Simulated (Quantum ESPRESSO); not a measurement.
# Magnetic state of PrSF from several starts, part 2 of 2

A self-consistent run ends on one state, which hangs on the start. Several orders of PrSF are started in Quantum ESPRESSO and their energies compared.

Quantum ESPRESSO 7.5; PBE; plane waves with SSSP 1.3 efficiency PBE potentials, no spin-orbit coupling.

So far, absolute magnetization (μB): step 2 (run 1 (ferro ++)) 4.27.

### Step 3. Run 2, typed as antiferro +−

Input file pw.py:

```python
from ase import Atoms
from ase.calculators.espresso import Espresso, EspressoProfile

atoms = Atoms(['Pr', 'Pr', 'S', 'S', 'F', 'F'],
    cell=[[3.9627, 0.0, 0.0],
         [0.0, 3.9627, 0.0],
         [0.0, 0.0, 6.9273]],
    scaled_positions=[[0.5, 0.0, 0.23031],
         [0.0, 0.5, 0.76969],
         [0.5, 0.0, 0.6496],
         [0.0, 0.5, 0.3504],
         [0.0, 0.0, 0.0],
         [0.5, 0.5, 0.0]],
    pbc=True,
    magmoms=[2.0, -2.0, 0.0, 0.0, 0.0, 0.0])
input_data = {
    'control': {'calculation': 'scf', 'prefix': 'pwscf', 'outdir': './tmp', 'disk_io': 'nowf'},
    'system': {'ecutwfc': 50.0, 'ecutrho': 400.0, 'nbnd': 36, 'occupations': 'smearing', 'smearing': 'fd', 'degauss': 0.00734986, 'nspin': 2},
    'electrons': {'conv_thr': 1.2e-08, 'electron_maxstep': 150, 'mixing_beta': 0.3},
}
atoms.calc = Espresso(
    profile=EspressoProfile(command='mpirun -n 2 pw.x -nk 2', pseudo_dir='pseudo'),
    pseudopotentials={'F': 'f_pbe_v1.4.uspp.F.UPF', 'Pr': 'Pr.paw.z_13.atompaw.wentzcovitch.v1.2.upf', 'S': 's_pbe_v1.4.uspp.F.UPF'},
    input_data=input_data,
    kpts=(6, 6, 6),
    koffset=(0, 0, 0))
atoms.get_potential_energy()
energy = atoms.calc.results['free_energy']
print(f'free energy: {energy:.6f} eV')
print('site moments (muB):', atoms.get_magnetic_moments().round(3))
```

Run with:

```bash
OMP_NUM_THREADS=1 python3 pw.py > pw.log
```

Output:

```text
[banner, memory and clock lines left out]
free energy: -15825.015571 eV
site moments (muB): [ 1.951 -1.951  0.028 -0.028  0.     0.   ]

--- espresso.pwo ---
Program PWSCF v.7.5 starts

Warning: card &CELL ignored
Warning: card &FCP ignored
Warning: card &RISM ignored

     file Pr.paw.z_13.atompaw.wentzcovitch.v1.2.upf: wavefunction(s)  6S 0P 5D 0D 0F renormalized
     file Pr.paw.z_13.atompaw.wentzcovitch.v1.2.upf: wavefunction(s)  6S 0P 5D 0D 0F renormalized
     Message from routine setup:
     using ibrav=0 with symmetry is DISCOURAGED, use correct ibrav instead

     bravais-lattice index     =            0
     lattice parameter (alat)  =       7.4884  a.u.
     unit-cell volume          =     734.0793 (a.u.)^3
     number of atoms/cell      =            6
     number of atomic types    =            4
     number of electrons       =        52.00
     number of Kohn-Sham states=           36
     kinetic-energy cutoff     =      50.0000  Ry
     charge density cutoff     =     400.0000  Ry
     scf convergence threshold =      1.2E-08
     mixing beta               =       0.3000
     number of iterations used =            8  plain     mixing
     Exchange-correlation=  SLA  PW   PBX  PBC
                           (   1   4   3   4   0   0   0)

     celldm(1)=   7.488418  celldm(2)=   0.000000  celldm(3)=   0.000000
     celldm(4)=   0.000000  celldm(5)=   0.000000  celldm(6)=   0.000000

     crystal axes: (cart. coord. in units of alat)
               a(1) = (   1.000000   0.000000   0.000000 )
               a(2) = (   0.000000   1.000000   0.000000 )
               a(3) = (   0.000000   0.000000   1.748126 )

     reciprocal axes: (cart. coord. in units 2 pi/alat)
               b(1) = (  1.000000  0.000000  0.000000 )
               b(2) = (  0.000000  1.000000  0.000000 )
               b(3) = (  0.000000  0.000000  0.572041 )

     PseudoPot. # 1 for Pr read from file:
     Pr.paw.z_13.atompaw.wentzcovitch.v1.2.upf
     Pseudo is Projector augmented-wave + core cor, Zval = 13.0

     PseudoPot. # 2 for Pr read from file:
     Pr.paw.z_13.atompaw.wentzcovitch.v1.2.upf
     Pseudo is Projector augmented-wave + core cor, Zval = 13.0

     PseudoPot. # 3 for S  read from file:
     s_pbe_v1.4.uspp.F.UPF
     Pseudo is Ultrasoft + core correction, Zval =  6.0

     PseudoPot. # 4 for F  read from file:
     f_pbe_v1.4.uspp.F.UPF
     Pseudo is Ultrasoft, Zval =  7.0

     atomic species   valence    mass     pseudopotential
     Pr               13.00   140.90766     Pr( 1.00)
     Pr1              13.00   140.90766     Pr( 1.00)
     S                 6.00    32.06000     S ( 1.00)
     F                 7.00    18.99840     F ( 1.00)

     Starting magnetic structure
     atomic species   magnetization
     Pr              0.154
     Pr1            -0.154
     S               0.000
     F               0.000

      8 Sym. Ops. (no inversion) found ( 4 have fractional translation)

   Cartesian axes

     site n.     atom                  positions (alat units)
         1        Pr     tau(   1) = (   0.5000000   0.0000000   0.4026110  )
         2        Pr1    tau(   2) = (   0.0000000   0.5000000   1.3455153  )
         3        S      tau(   3) = (   0.5000000   0.0000000   1.1355828  )
         4        S      tau(   4) = (   0.0000000   0.5000000   0.6125434  )
         5        F      tau(   5) = (   0.0000000   0.0000000   0.0000000  )
         6        F      tau(   6) = (   0.5000000   0.5000000   0.0000000  )

     number of k points=    40  Fermi-Dirac smearing, width (Ry)=  0.0073
                       cart. coord. in units 2pi/alat
        k(    1) = (   0.0000000   0.0000000   0.0000000), wk =   0.0046296
        k(    2) = (   0.0000000   0.0000000   0.0953402), wk =   0.0092593
        k(    3) = (   0.0000000   0.0000000   0.1906804), wk =   0.0092593
        k(    4) = (   0.0000000   0.0000000  -0.2860205), wk =   0.0046296
        k(    5) = (   0.0000000   0.1666667   0.0000000), wk =   0.0185185
        [... 35 further k-points ...]

     Dense  grid:    99127 G-vectors     FFT dimensions: (  48,  48,  90)

     Smooth grid:    35047 G-vectors     FFT dimensions: (  36,  36,  60)

     Generating pointlists ...
     new r_m :   0.2648 (alat units)  1.9830 (a.u.) for type    1
     new r_m :   0.2648 (alat units)  1.9830 (a.u.) for type    2
     new r_m :   0.3024 (alat units)  2.2641 (a.u.) for type    3
     new r_m :   0.2648 (alat units)  1.9830 (a.u.) for type    4

     Initial potential from superposition of free atoms

     starting charge      51.9851, renormalised to      52.0000
     Starting wfcs are   80 randomized atomic wfcs
     Checking if some PAW data can be deallocated...

     Self-consistent Calculation

     iteration #  1     ecut=    50.00 Ry     beta= 0.30
     Davidson diagonalization with overlap
     ethr =  1.00E-02,  avg # of iterations =  1.1

     total energy              =   -1162.75776229 Ry
     estimated scf accuracy    <       0.85737242 Ry

     total magnetization       =     1.01 Bohr mag/cell
     absolute magnetization    =     4.13 Bohr mag/cell

     iteration #  2     ecut=    50.00 Ry     beta= 0.30
     Davidson diagonalization with overlap
     ethr =  1.65E-03,  avg # of iterations =  5.1

     total energy              =   -1161.44257145 Ry
     estimated scf accuracy    <      52.73076095 Ry

     total magnetization       =    -3.36 Bohr mag/cell
     absolute magnetization    =     3.78 Bohr mag/cell

     [... further iterations left out ...]

     iteration # 33     ecut=    50.00 Ry     beta= 0.30
     Davidson diagonalization with overlap
     ethr =  6.10E-11,  avg # of iterations =  1.8

     total energy              =   -1163.11729308 Ry
     estimated scf accuracy    <       0.00000001 Ry

     total magnetization       =     0.00 Bohr mag/cell
     absolute magnetization    =     4.22 Bohr mag/cell

     iteration # 34     ecut=    50.00 Ry     beta= 0.30
     Davidson diagonalization with overlap
     ethr =  2.64E-11,  avg # of iterations =  2.4

     Magnetic moment per site  (integrated on atomic sphere of radius R)
     atom   1 (R=0.265)  charge=  9.0453  magn=  1.9511
     atom   2 (R=0.265)  charge=  9.0454  magn= -1.9512
     atom   3 (R=0.302)  charge=  5.3938  magn=  0.0285
     atom   4 (R=0.302)  charge=  5.3938  magn= -0.0285
     atom   5 (R=0.265)  charge=  7.3016  magn=  0.0000
     atom   6 (R=0.265)  charge=  7.3016  magn=  0.0000

     End of self-consistent calculation

     [... lines left out ...]
     the Fermi energy is    10.7530 ev

!    total energy              =   -1163.11729308 Ry
     estimated scf accuracy    <          7.3E-09 Ry
     smearing contrib. (-TS)   =      -0.02574548 Ry
     internal energy E=F+TS    =   -1163.09154759 Ry

     The total energy is F=E-TS. E is the sum of the following terms:
     one-electron contribution =     -73.95574596 Ry
     hartree contribution      =      75.66583794 Ry
     xc contribution           =     -60.17147732 Ry
     ewald contribution        =    -265.59176172 Ry
     one-center paw contrib.   =    -839.03840054 Ry

     total magnetization       =    -0.00 Bohr mag/cell
     absolute magnetization    =     4.22 Bohr mag/cell

     convergence has been achieved in  34 iterations
```

Elapsed: 8.8 min, on 2 MPI ranks of Intel Xeon Platinum 8375C at 2.90GHz (Ice Lake), shared host; peak memory 1.4 GiB.

Spin moment in the atom's sphere by atom:

```csv
atom,spin moment in the atom's sphere (μB)
Pr1,1.95
Pr2,-1.95
S3,0.03
S4,-0.03
F5,0.00
F6,0.00
```

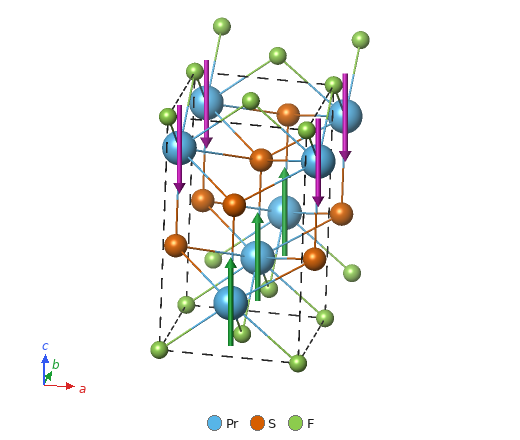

Spin moment in the atom's sphere as arrows, the longest 1.95 μB. Up and down stand for the sign. Arrows give size and sign along the axis of quantisation, drawn up and down the page. The two directions have two colours. 1×2×1 cells are drawn. Some periodic images of atoms are drawn too.

Read from the output:

* smearing term TS: 0.3503 eV
* magnetization: 0 μB
* absolute magnetization: 4.217 μB
* final state: antiferromagnetic

### Step 4. Run 3 (no spin polarisation)

pw.py, as its differences from that of step 3:

```diff
@@ -13,7 +13,6 @@
          [0.5, 0.5, 0.0]],
-    pbc=True,
-    magmoms=[2.0, -2.0, 0.0, 0.0, 0.0, 0.0])
+    pbc=True)
 input_data = {
     'control': {'calculation': 'scf', 'prefix': 'pwscf', 'outdir': './tmp', 'disk_io': 'nowf'},
-    'system': {'ecutwfc': 50.0, 'ecutrho': 400.0, 'nbnd': 36, 'occupations': 'smearing', 'smearing': 'fd', 'degauss': 0.00734986, 'nspin': 2},
+    'system': {'ecutwfc': 50.0, 'ecutrho': 400.0, 'nbnd': 36, 'occupations': 'smearing', 'smearing': 'fd', 'degauss': 0.00734986},
     'electrons': {'conv_thr': 1.2e-08, 'electron_maxstep': 150, 'mixing_beta': 0.3},
@@ -29,2 +28 @@
 print(f'free energy: {energy:.6f} eV')
-print('site moments (muB):', atoms.get_magnetic_moments().round(3))
```

Run with:

```bash
OMP_NUM_THREADS=1 python3 pw.py > pw.log
```

Output:

```text
     [... lines left out ...]
free energy: -15823.637355 eV
--- espresso.pwo ---
Program PWSCF v.7.5 starts
     [... lines left out ...]
     number of atoms/cell      =            6
     [... lines left out ...]
     number of electrons       =        52.00
     number of Kohn-Sham states=           36
     kinetic-energy cutoff     =      50.0000  Ry
     charge density cutoff     =     400.0000  Ry
     scf convergence threshold =      1.2E-08
     [... lines left out ...]
     16 Sym. Ops., with inversion, found ( 8 have fractional translation)
     [... lines left out ...]
     number of k points=    40  Fermi-Dirac smearing, width (Ry)=  0.0073
     [... lines left out ...]
     iteration # 17     ecut=    50.00 Ry     beta= 0.30
     [... lines left out ...]
     the Fermi energy is    11.2202 ev
!    total energy              =   -1163.01599602 Ry
     estimated scf accuracy    <          6.5E-09 Ry
     smearing contrib. (-TS)   =      -0.06960949 Ry
     [... lines left out ...]
     convergence has been achieved in  17 iterations
```

It took 2.4 min on 2 MPI ranks; peak memory 1.3 GiB.

Read from the output:

| Item | Value |
| --- | --- |
| smearing term TS | 0.9471 eV |
| final state | non-magnetic (no spin polarisation) |

### Step 5. Ranking

An order is kept where moments of 0.15 μB or more survive with the typed signs; meshes match where a doubled cell samples the same k points as the first cell.

Orders:

```csv
start,final state,typed order kept,energy over the lowest (meV a seeded atom),largest site moment (μB),net moment (μB a cell of the first run),mesh matched,CPU time (s)
ferro ++,ferromagnetic,yes,0,1.951,4,yes,531.2
antiferro +-,antiferromagnetic,yes,3.177,1.951,0,yes,1056
no spin polarisation,non-magnetic,-,692.3,0,0,yes,285.4
```

### Step 6. Outcome

```json
{"lowest state found": "ferromagnetic (from ferro ++)", "largest site moment": "1.95 μB", "next state with moments": "antiferromagnetic, 3.18 meV a seeded atom higher", "state without moments": "692 meV a seeded atom higher"}
```

What this shows: Forming the moments gains more than four times the spread of the orders, as local moments do. This is the lowest of 3 collinear or spinless starts, no proof of the ground state. Open 4f shells have many stationary orbital fillings, so the state need not be the lowest, and spin-only moments miss the orbital part. Without a U the 4f states are treated as itinerant, which they seldom are. Energies are free energies at an electronic temperature of 1160 K, which lowers moments and differences where the moments are itinerant.

[Logs and program files are shortened in this print: banners, set-up blocks, solver, clock and traceback lines can be left out without a mark of their own.]

[Logs are printed without paths, hosts, clocks, repeated set-up lines and the standing remarks that a program may print on its own settings, such as how far it seeks lower states.]

[Hosts, paths, dates, database ids (printed as entryN), source tags and the programs' standing remarks are cut or masked in the printed files.]

[Where a cell is said to come from a database of computed structures, the database is the Materials Project.]
